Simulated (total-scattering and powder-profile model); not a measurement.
# G(r) of RuP₄ with X-rays and with neutrons

RuP₄ in the monoclinic space group P2₁/c, with a = 4.693 Å, b = 4.686 Å, c = 7.122 Å and β = 99.5° (computed by DFT). Both functions were computed from this structure, cut at Q = 27 Å⁻¹.

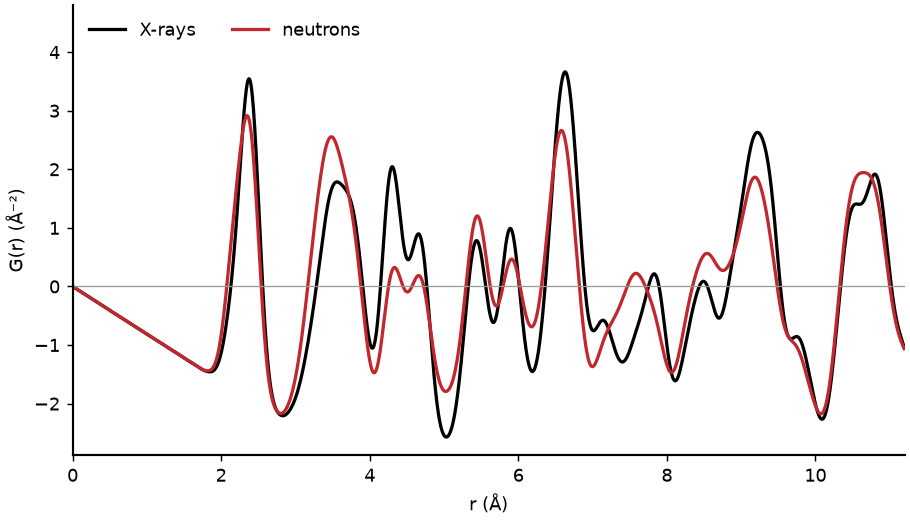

Every pair of atoms contributes at the same distance to both curves, but not with the same weight, since it counts by the product of what both atoms scatter. Ru–Ru pairs, nearest at 4.26 Å, have a weight of 4.47 with X-rays and 1.63 with neutrons (1 would be a pair of average scatterers). X-rays weigh atoms by their electrons (Ru 44 and P 15), neutrons by nuclear scattering lengths (Ru 7.0 fm and P 5.1 fm). The run says nothing on whether this crystal structure is the stable one.
